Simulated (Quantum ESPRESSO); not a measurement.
# TaAs: density of states, PBEsol and LDA

TaAs, tetragonal, space group I4₁md (No. 109); a = 3.444 Å and c = 11.736 Å. The same cell was run in Quantum ESPRESSO with PBEsol and LDA. Each set counts from its own Fermi level. Curves are smoothed (Gaussian, σ = 0.1 eV).

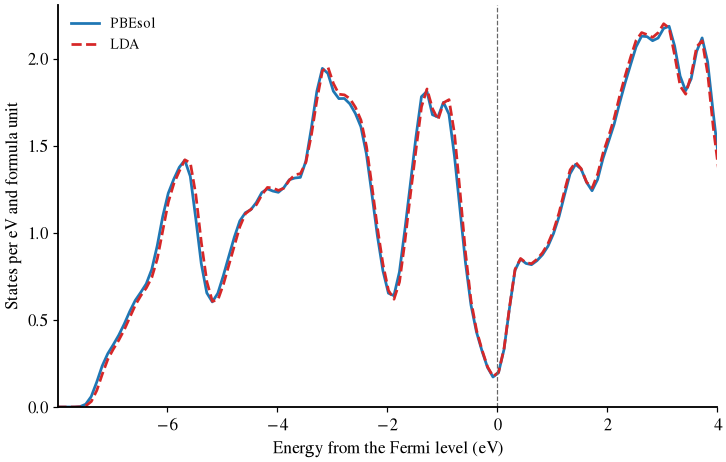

Means are taken over the group of filled bands that holds most of a shell.

| level | states at the Fermi level (per eV and formula unit) | mean energy of filled As 4p (eV) | mean energy of filled Ta 5d (eV) | mean energy of filled As 4s (eV) |
| --- | --- | --- | --- | --- |
| PBEsol | 0.14 | −4.02 | −2.72 | −11.75 |
| LDA | 0.14 | −3.99 | −2.69 | −11.76 |

The mean energies in the table differ by less than 0.1 eV.

Spin–orbit coupling is left out; with Ta it would split and shift some states.

Values given without a source come from calculations.

Measured cost of this study's runs, whether or not they are used above (TaAs, 4 atoms, k-mesh 14×14×14, cutoff 544.2 eV), all on 4 MPI ranks of Arm Neoverse V1, shared host:

| program | run | level | wall time |
| --- | --- | --- | --- |
| Quantum ESPRESSO's pw.x | SCF | PBEsol | 2.8 min |
| Quantum ESPRESSO's projwfc.x | projections | PBEsol | 8.8 s |
| Quantum ESPRESSO's pw.x | SCF | LDA | 2.7 min |
| Quantum ESPRESSO's projwfc.x | projections | LDA | 8.2 s |

Each time is that of one step. Some steps read the files of earlier runs, which need not all be listed here.

[This study's Quantum ESPRESSO runs used version 7.5.]
